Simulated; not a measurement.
# AlGaH (quartet): one geometry, many settings at distance Al1–Ga2 = 2.490 Å

Aim: run AlGaH (quartet) at one geometry under a spread of methods and options, and see what each costs and gives.

The runs use an electronic-structure code, Gaussian basis; the settings change from run to run.

16 further runs of the same task are left out: 14 that didn't finish, 2 set aside as unsound or not needed.

### Step 1. What is computed

The geometry derives from a PBE0/def2-TZVP stationary point (not a proven minimum). One bond is set to the value named and the two fragments are kept rigid. No spin-orbit coupling is included. The filled d shell of Ga may be among the frozen orbitals whatever the setting's name suggests; the logs give the count.

3 atoms, charge 0, spin multiplicity 4.

Atoms are counted from 1 here; the program's logs count them from 0.

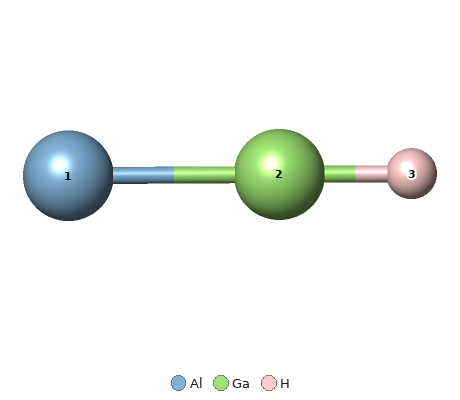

The structure; aluminium light blue, gallium green, hydrogen pink; atoms are numbered from 1 in the order of the file.

### Step 2. MRCISD+Q(relaxed)(3,6)/6-31G

Contents of in.yaml:

```yaml
crystal:
  periodic: [false, false, false]
  atoms:
    - {symbol: Al, position_ang: [0.000000, 0.000000, 2.179567]}
    - {symbol: Ga, position_ang: [0.000000, 0.000000, -0.310433]}
    - {symbol: H, position_ang: [0.000000, 0.000000, -1.869133]}
basis:
  gaussian: {orbitals: 6-31G}
magnetization: {spin_polarized: false, initial_magnetization: 3}
correlation: {method: fic_mrcisd_q_relaxed, electrons: outside_noble_gas, active_space: {window: {electrons: 3, orbitals: 6}}}
```

The run is started by

```
$ dft run in.yaml --threads 1 --pin off --events-out ev --progress --plain --max-ram 2393MiB
```

What it wrote, cut to the lines that bear on the results:

```text
Functional definition: HF
  name "HF"
  cite "Fock, Z. Phys. 61, 126 (1930) doi:10.1007/BF01340294"
  parent pbe
[...]
420 factors; integrals over basis functions are off by at most 6.1e-4 eV
[...]
mean field -58921.36720845 eV, -2165.3203065733 hartree, gradient 1.6e-6 eV, S^2 3.750000; 4 other end points of the search recorded, 0 dependent functions left out
reference -58921.36720845 eV, -2165.3203065733 hartree; 24, 21 occupied and 20, 23 virtual orbitals, 420 factors
state -58921.71102149 eV, -2165.3329414697 hartree
contracted CI cycle   1: correlation 0.00000000 eV, 0.0000000000 hartree, residual 7.03e0 eV
contracted CI cycle   2: correlation -1.49575063 eV, -0.0549678217 hartree, residual 1.66e0 eV
contracted CI cycle   3: correlation -1.59209832 eV, -0.0585085342 hartree, residual 7.29e-1 eV
contracted CI cycle   4: correlation -1.61259975 eV, -0.0592619476 hartree, residual 3.35e-1 eV
contracted CI cycle   5: correlation -1.61723270 eV, -0.0594322055 hartree, residual 1.59e-1 eV
contracted CI cycle   6: correlation -1.61834272 eV, -0.0594729979 hartree, residual 7.67e-2 eV
contracted CI cycle   7: correlation -1.61858716 eV, -0.0594819810 hartree, residual 3.30e-2 eV
contracted CI cycle   8: correlation -1.61863021 eV, -0.0594835630 hartree, residual 1.35e-2 eV
contracted CI cycle   9: correlation -1.61863734 eV, -0.0594838252 hartree, residual 5.43e-3 eV
contracted CI cycle  10: correlation -1.61863836 eV, -0.0594838626 hartree, residual 1.86e-3 eV
contracted CI cycle  11: correlation -1.61863847 eV, -0.0594838666 hartree, residual 6.26e-4 eV
contracted CI cycle  12: correlation -1.61863848 eV, -0.0594838671 hartree, residual 3.13e-4 eV
state -58921.71102149 eV, -2165.3329414697 hartree; corrected -58923.47134310 eV, -2165.3976320954 hartree
Total energy: -58923.47134310 eV, -2165.3976320954 hartree
```

It took 2.3 s on 1 thread of Arm Neoverse V2, shared host.

From the report: 8 determinants; active occupations 0.99, 0.97, 0.97, 0.03, 0.03, 0.01.

### Step 3. CISD/6-31G*

Contents of in.yaml:

```yaml
crystal:
  periodic: [false, false, false]
  atoms:
    - {symbol: Al, position_ang: [0.000000, 0.000000, 2.179567]}
    - {symbol: Ga, position_ang: [0.000000, 0.000000, -0.310433]}
    - {symbol: H, position_ang: [0.000000, 0.000000, -1.869133]}
basis:
  gaussian: {orbitals: "6-31G*"}
magnetization: {spin_polarized: false, initial_magnetization: 3}
correlation: {active_space: {ras: {orbitals: [2, 3, 32], electrons: 7, max_holes: 2, max_particles: 2}, fixed_orbitals: true}}
output: {forces: true}
```

The command is unchanged.

What it wrote, cut to the lines that bear on the results:

```text
Functional definition: HF
  name "HF"
  cite "Fock, Z. Phys. 61, 126 (1930) doi:10.1007/BF01340294"
  parent pbe
[...]
508 factors; integrals over basis functions are off by at most 7.8e-4 eV
[...]
mean field -58922.84205133 eV, -2165.3745060496 hartree, gradient 2.5e-6 eV, S^2 3.750000; 6 other end points of the search recorded, 0 dependent functions left out
reference -58922.84205133 eV, -2165.3745060496 hartree; 24, 21 occupied and 32, 35 virtual orbitals, 508 factors
state -58925.56205233 eV, -2165.4744642425 hartree
[...]
Total energy: -58925.56205233 eV, -2165.4744642425 hartree
Atom 0 at     0.000000     0.000000     2.179567 Å, force    -0.000000    -0.000000    -1.265884 eV/Å
Atom 1 at     0.000000     0.000000    -0.310433 Å, force    -0.000000     0.000000     1.685055 eV/Å
Atom 2 at     0.000000     0.000000    -1.869133 Å, force     0.000000    -0.000000    -0.419171 eV/Å
Dipole moment:    -0.000000     0.000000     0.063015 e Å
```

Run time: 4.3 s. Hardware: 1 thread of Arm Neoverse V2, shared host.

From the report: 15,518 determinants.

### Step 4. CASSCF(3,4)/6-31G

Contents of in.yaml:

```yaml
crystal:
  periodic: [false, false, false]
  atoms:
    - {symbol: Al, position_ang: [0.000000, 0.000000, 2.179567]}
    - {symbol: Ga, position_ang: [0.000000, 0.000000, -0.310433]}
    - {symbol: H, position_ang: [0.000000, 0.000000, -1.869133]}
basis:
  gaussian: {orbitals: 6-31G, point_charges: [{charge: 1.00, position_ang: [3.841, 0.652, -0.062]}]}
magnetization: {spin_polarized: false, initial_magnetization: 3}
correlation: {active_space: {window: {electrons: 3, orbitals: 4}}}
accuracy: high
```

Launched as before.

What it wrote:

```text
Functional definition: HF
  name "HF"
  cite "Fock, Z. Phys. 61, 126 (1930) doi:10.1007/BF01340294"
  parent pbe
  exchange = exact_x
  correlation = 0
745 factors; integrals over basis functions are off by at most 2.6e-8 eV
mean field evaluation 1: about -58920.6170 eV, gradient 6.4e0 eV
mean field evaluation 2: about -58920.6724 eV, gradient 6.5e0 eV
mean field evaluation 4: about -58921.4258 eV, gradient 1.8e0 eV
mean field evaluation 8: about -58921.5651 eV, gradient 7.7e-1 eV
mean field evaluation 16: about -58921.6410 eV, gradient 3.7e-2 eV
mean field evaluation 32: about -58921.0328 eV, gradient 2.6e0 eV
mean field -58921.64098155 eV, -2165.3303675494 hartree, gradient 2.9e-8 eV, S^2 3.750000; 4 other end points of the search recorded, 0 dependent functions left out
reference -58921.64098155 eV, -2165.3303675494 hartree; 24, 21 occupied and 20, 23 virtual orbitals, 745 factors
state -58921.64098155 eV, -2165.3303675494 hartree
Total energy: -58921.64098155 eV, -2165.3303675494 hartree
```

It took 2.2 s on 1 thread of Arm Neoverse V2, shared host.

From the report: 4 determinants; active occupations 1.00, 1.00, 1.00, 0.00. With so small a space the active step adds no correlation: the energy is the mean field's.

### Step 5. CCSD(T)/6-31G

Contents of in.yaml:

```yaml
crystal:
  periodic: [false, false, false]
  atoms:
    - {symbol: Al, position_ang: [0.000000, 0.000000, 2.179567]}
    - {symbol: Ga, position_ang: [0.000000, 0.000000, -0.310433]}
    - {symbol: H, position_ang: [0.000000, 0.000000, -1.869133]}
basis:
  gaussian: {orbitals: 6-31G}
magnetization: {spin_polarized: true, initial_magnetization: 3}
hamiltonian: {xc: {name: B3LYP}}
correlation: {method: ccsd_t, electrons: outside_noble_gas}
accuracy: high
scf: {lower_state_search: off}
```

The command is unchanged.

What it wrote, cut to the lines that bear on the results:

```text
Functional definition: B3LYP
  name "B3LYP"
  cite "Stephens, Devlin, Chabalowski & Frisch, J. Phys. Chem. 98, 11623 (1994) doi:10.1021/j100096a001"
  cite "Becke, Phys. Rev. A 38, 3098 (1988) doi:10.1103/PhysRevA.38.3098"
  cite "Lee, Yang & Parr, Phys. Rev. B 37, 785 (1988) doi:10.1103/PhysRevB.37.785"
  cite "Vosko, Wilk & Nusair, Can. J. Phys. 58, 1200 (1980) doi:10.1139/p80-159"
[...]
745 factors; integrals over basis functions are off by at most 1.3e-8 eV
[...]
mean field -58980.15892538 eV, -2167.4808623203 hartree, gradient 4.2e-8 eV, S^2 3.752944; 0 other end points of the search recorded, 0 dependent functions left out
19 core orbitals not correlated: weight in the atoms' cores, before any rotation towards them, 0.990 or more for the frozen orbitals, at most 0.002 for the correlated occupied ones
reference -58920.89358386 eV, -2165.3029011909 hartree; 5, 2 occupied and 20, 23 virtual orbitals, 745 factors
second order -1.61139690 eV of doubles, -0.21417060 eV of singles
cycle   1  -2.13799955 eV  change   -3.2e-1 eV  update   6.5e-2
[...]
cycle  25  -2.30174453 eV  change   5.8e-11 eV  update  5.9e-10
perturbative correction -0.06498898 eV, -0.0023883009 hartree
Total energy: -58923.26031738 eV, -2165.3898770433 hartree
Checks for a lower state left out: stability, starts, cluster_reference, orbital_swaps, neighbouring_geometries, increment
```

It took 3.8 s on 1 thread of Arm Neoverse V2, shared host.

From the report: ⟨S²⟩ of the determinant 3.753 (pure quartet: 3.75); correlation -2.3667 eV; T1 0.032; largest double amplitude 0.10. The orbitals are Kohn-Sham ones, so correlation energy and T1 don't compare with those on Hartree-Fock orbitals.

### Step 6. CISD/pcseg-2

Contents of in.yaml:

```yaml
crystal:
  periodic: [false, false, false]
  atoms:
    - {symbol: Al, position_ang: [0.000000, 0.000000, 2.179567]}
    - {symbol: Ga, position_ang: [0.000000, 0.000000, -0.310433]}
    - {symbol: H, position_ang: [0.000000, 0.000000, -1.869133]}
basis:
  gaussian: {orbitals: pcseg-2}
magnetization: {spin_polarized: false, initial_magnetization: 3}
correlation: {active_space: {ras: {orbitals: [2, 3, 67], electrons: 7, max_holes: 2, max_particles: 2}, fixed_orbitals: true}}
```

The command is unchanged.

What it wrote:

```text
Functional definition: HF
  name "HF"
  cite "Fock, Z. Phys. 61, 126 (1930) doi:10.1007/BF01340294"
  parent pbe
  exchange = exact_x
  correlation = 0
594 factors; integrals over basis functions are off by at most 9.9e-4 eV
mean field evaluation 1: about -58930.1096 eV, gradient 6.8e0 eV
mean field evaluation 2: about -58930.1211 eV, gradient 6.8e0 eV
mean field evaluation 4: about -58930.9756 eV, gradient 1.5e0 eV
mean field evaluation 8: about -58931.0791 eV, gradient 5.6e-1 eV
mean field evaluation 16: about -58931.1338 eV, gradient 2.4e-6 eV
mean field evaluation 32: about -58931.1335 eV, gradient 1.0e-1 eV
mean field -58931.13382396 eV, -2165.6792230733 hartree, gradient 2.6e-6 eV, S^2 3.750000; 4 other end points of the search recorded, 0 dependent functions left out
reference -58931.13382396 eV, -2165.6792230733 hartree; 24, 21 occupied and 67, 70 virtual orbitals, 594 factors
state -58934.35968054 eV, -2165.7977711162 hartree
Total energy: -58934.35968054 eV, -2165.7977711162 hartree
```

Wall time 13 s (1 thread of Arm Neoverse V2, shared host).

From the report: 65,234 determinants.

### Step 7. CCSD on UHF/6-31G

Contents of in.yaml:

```yaml
crystal:
  periodic: [false, false, false]
  atoms:
    - {symbol: Al, position_ang: [0.000000, 0.000000, 2.179567]}
    - {symbol: Ga, position_ang: [0.000000, 0.000000, -0.310433]}
    - {symbol: H, position_ang: [0.000000, 0.000000, -1.869133]}
basis:
  gaussian: {orbitals: 6-31G}
magnetization: {spin_polarized: true, initial_magnetization: 3}
correlation: {method: ccsd, electrons: all, diis_vectors: 12}
scf: {lower_state_search: off}
output: {forces: true}
```

The command is unchanged.

What it wrote, cut to the lines that bear on the results:

```text
Functional definition: HF
  name "HF"
  cite "Fock, Z. Phys. 61, 126 (1930) doi:10.1007/BF01340294"
  parent pbe
[...]
420 factors; integrals over basis functions are off by at most 6.1e-4 eV
[...]
mean field -58921.41076786 eV, -2165.3219073523 hartree, gradient 2.9e-6 eV, S^2 3.760834; 0 other end points of the search recorded, 0 dependent functions left out
reference -58921.41076786 eV, -2165.3219073523 hartree; 24, 21 occupied and 20, 23 virtual orbitals, 420 factors
second order -7.40181061 eV of doubles, -0.00000000 eV of singles
cycle   1  -6.87352795 eV  change    5.3e-1 eV  update   8.3e-2
[...]
cycle  16  -7.29707213 eV  change    2.4e-7 eV  update   1.1e-7
[...]
Total energy: -58928.70783999 eV, -2165.5900698068 hartree
Atom 0 at     0.000000     0.000000     2.179567 Å, force     0.000000     0.000000    -0.824873 eV/Å
Atom 1 at     0.000000     0.000000    -0.310433 Å, force    -0.000000    -0.000000     1.159445 eV/Å
Atom 2 at     0.000000     0.000000    -1.869133 Å, force    -0.000000     0.000000    -0.334572 eV/Å
Dipole moment:     0.000000     0.000000     0.048547 e Å
Checks for a lower state left out: starts, cluster_reference, orbital_swaps, neighbouring_geometries, increment
```

It took 16 s on 1 thread of Arm Neoverse V2, shared host.

From the report: ⟨S²⟩ of the determinant 3.761 (pure quartet: 3.75); correlation -7.2971 eV; T1 0.016; largest double amplitude 0.10.

### Step 8. BCCD/6-31G

Contents of in.yaml:

```yaml
crystal:
  periodic: [false, false, false]
  atoms:
    - {symbol: Al, position_ang: [0.000000, 0.000000, 2.179567]}
    - {symbol: Ga, position_ang: [0.000000, 0.000000, -0.310433]}
    - {symbol: H, position_ang: [0.000000, 0.000000, -1.869133]}
basis:
  gaussian: {orbitals: 6-31G}
magnetization: {spin_polarized: false, initial_magnetization: 3}
hamiltonian: {xc: {name: B3LYP}}
correlation: {method: bccd, electrons: outside_noble_gas}
```

Launched as before.

What it wrote, cut to the lines that bear on the results:

```text
Functional definition: B3LYP
  name "B3LYP"
  cite "Stephens, Devlin, Chabalowski & Frisch, J. Phys. Chem. 98, 11623 (1994) doi:10.1021/j100096a001"
  cite "Becke, Phys. Rev. A 38, 3098 (1988) doi:10.1103/PhysRevA.38.3098"
  cite "Lee, Yang & Parr, Phys. Rev. B 37, 785 (1988) doi:10.1103/PhysRevB.37.785"
  cite "Vosko, Wilk & Nusair, Can. J. Phys. 58, 1200 (1980) doi:10.1139/p80-159"
[...]
420 factors; integrals over basis functions are off by at most 6.1e-4 eV
[...]
mean field -58980.14436376 eV, -2167.4803271906 hartree, gradient 1.4e-6 eV, S^2 3.750000; 0 other end points of the search recorded, 0 dependent functions left out
[...]
19 core orbitals not correlated: weight in the atoms' cores, before any rotation towards them, 0.991 or more for the frozen orbitals, at most 0.002 for the correlated occupied ones
reference -58920.83804426 eV, -2165.3008601481 hartree; 5, 2 occupied and 20, 23 virtual orbitals, 420 factors
second order -1.64496424 eV of doubles, -0.24682465 eV of singles
cycle   1  -2.20930331 eV  change   -3.2e-1 eV  update   6.4e-2
[...]
cycle  10  -2.35941696 eV  change    3.8e-6 eV  update   7.7e-6
Total energy: -58923.19746122 eV, -2165.3875671220 hartree
```

It took 2.7 s on 1 thread of Arm Neoverse V2, shared host.

From the report: correlation -2.3594 eV; largest double amplitude 0.10.

### Step 9. BCCD on UHF/6-31G

Contents of in.yaml:

```yaml
crystal:
  periodic: [false, false, false]
  atoms:
    - {symbol: Al, position_ang: [0.000000, 0.000000, 2.179567]}
    - {symbol: Ga, position_ang: [0.000000, 0.000000, -0.310433]}
    - {symbol: H, position_ang: [0.000000, 0.000000, -1.869133]}
basis:
  gaussian: {orbitals: 6-31G}
magnetization: {spin_polarized: true, initial_magnetization: 3}
correlation: {method: bccd, electrons: valence}
accuracy: high
output: {forces: true}
```

Same command.

What it wrote, cut to the lines that bear on the results:

```text
Functional definition: HF
  name "HF"
  cite "Fock, Z. Phys. 61, 126 (1930) doi:10.1007/BF01340294"
  parent pbe
[...]
745 factors; integrals over basis functions are off by at most 1.3e-8 eV
[...]
mean field -58921.41103254 eV, -2165.3219170791 hartree, gradient 2.9e-8 eV, S^2 3.760832; 10 other end points of the search recorded, 0 dependent functions left out
determinant -58921.41103254 eV, -2165.3219170791 hartree, with singles and doubles -58927.52884786 eV, -2165.5467426451 hartree
determinant -58919.80074290 eV, -2165.2627400263 hartree, with singles and doubles -58925.46872458 eV, -2165.4710345110 hartree
determinant -58918.81641159 eV, -2165.2265665178 hartree, with singles and doubles -58925.19927193 eV, -2165.4611323087 hartree
determinant -58918.30380531 eV, -2165.2077285843 hartree, with singles and doubles -58924.36058816 eV, -2165.4303112488 hartree
14 core orbitals not correlated: weight in the atoms' cores, before any rotation towards them, 1.000 or more for the frozen orbitals, at most 0.000 for the correlated occupied ones
reference -58921.41103254 eV, -2165.3219170791 hartree; 10, 7 occupied and 20, 23 virtual orbitals, 745 factors
second order -5.97981293 eV of doubles, -0.00000000 eV of singles
cycle   1  -6.11014930 eV  change    7.7e-3 eV  update   1.2e-2
[...]
cycle  23  -6.10409880 eV  change   1.1e-10 eV  update  3.2e-10
[...]
Total energy: -58927.51513134 eV, -2165.5462385723 hartree
Atom 0 at     0.000000     0.000000     2.179567 Å, force     0.000000    -0.000000    -0.790653 eV/Å
Atom 1 at     0.000000     0.000000    -0.310433 Å, force    -0.000000    -0.000000     1.120396 eV/Å
Atom 2 at     0.000000     0.000000    -1.869133 Å, force     0.000000     0.000000    -0.329743 eV/Å
Dipole moment:     0.000000     0.000000     0.054070 e Å
```

Run time: 12 s. Hardware: 1 thread of Arm Neoverse V2, shared host.

From the report: ⟨S²⟩ of the determinant 3.761 (pure quartet: 3.75); correlation -6.1041 eV; largest double amplitude 0.10.

### Step 10. MP2 on UHF/6-31G

Edit in.yaml of step 9 so:

```diff
@@ -9,4 +9,4 @@
 magnetization: {spin_polarized: true, initial_magnetization: 3}
-correlation: {method: bccd, electrons: valence}
-accuracy: high
+correlation: {method: mp2, electrons: outside_noble_gas}
+scf: {lower_state_search: off}
 output: {forces: true}
```

Launched as before.

What it wrote, cut to the lines that bear on the results:

```text
Functional definition: HF
  name "HF"
  cite "Fock, Z. Phys. 61, 126 (1930) doi:10.1007/BF01340294"
  parent pbe
[...]
420 factors; integrals over basis functions are off by at most 6.1e-4 eV
[...]
mean field -58921.41076786 eV, -2165.3219073523 hartree, gradient 2.9e-6 eV, S^2 3.760834; 0 other end points of the search recorded, 0 dependent functions left out
19 core orbitals not correlated: weight in the atoms' cores, before any rotation towards them, 0.994 or more for the frozen orbitals, at most 0.002 for the correlated occupied ones
reference -58921.41076786 eV, -2165.3219073523 hartree; 5, 2 occupied and 20, 23 virtual orbitals, 420 factors
second order -1.35351449 eV of doubles, -0.00000000 eV of singles
[...]
Total energy: -58922.76428235 eV, -2165.3716480923 hartree
Atom 0 at     0.000000     0.000000     2.179567 Å, force     0.000000     0.000000    -0.966558 eV/Å
Atom 1 at     0.000000     0.000000    -0.310433 Å, force    -0.000000    -0.000000     1.231259 eV/Å
Atom 2 at     0.000000     0.000000    -1.869133 Å, force     0.000000     0.000000    -0.264701 eV/Å
Dipole moment:     0.000000     0.000000     0.090170 e Å
Checks for a lower state left out: starts, cluster_reference, orbital_swaps, neighbouring_geometries, increment
```

It took 1.1 s on 1 thread of Arm Neoverse V2, shared host.

From the report: ⟨S²⟩ of the determinant 3.761 (pure quartet: 3.75).

### Step 11. All runs side by side

Where basis and cores are those of an earlier FCI/6-31G run (-58923.4448 eV), and the state is the same kind, the miss against it is given.

| level | correlated | functions | energy (eV) | from FCI (meV) | time |
| --- | --- | --- | --- | --- | --- |
| MRCISD+Q(relaxed)(3,6)/6-31G | outside noble gas | 44 | -58923.4713 | -26.5 | 2.3 s |
| CISD/6-31G* | outside noble gas | 56 | -58925.5621 |  | 4.3 s |
| CASSCF(3,4)/6-31G (beside a point charge) |  | 44 | -58921.6410 |  | 2.2 s |
| CCSD(T)/6-31G (on B3LYP orbitals) | outside noble gas | 44 | -58923.2603 | 184.5 | 3.8 s |
| CISD/pcseg-2 | outside noble gas | 91 | -58934.3597 |  | 13 s |
| CCSD on UHF/6-31G | all | 44 | -58928.7078 |  | 16 s |
| BCCD/6-31G (on B3LYP orbitals) | outside noble gas | 44 | -58923.1975 | 247.3 | 2.7 s |
| BCCD on UHF/6-31G | valence | 44 | -58927.5151 |  | 12 s |
| MP2 on UHF/6-31G | outside noble gas | 44 | -58922.7643 | 680.5 | 1.1 s |

### Step 12. Results

| quantity | value |
| --- | --- |
| runs | 9 |
| quickest | MP2 on UHF/6-31G, 1.1 s |
| slowest | CCSD on UHF/6-31G, 16 s |

Total energies in different bases, with other cores or another treatment of relativity can't be set against each other. CCSD on UHF/6-31G took 14 times as long as MP2 on UHF/6-31G; the jobs differ in more than the method. Among the correlated runs with a miss given, it spans -27 to +681 meV. Cores frozen from Kohn-Sham orbitals shift the total energy.
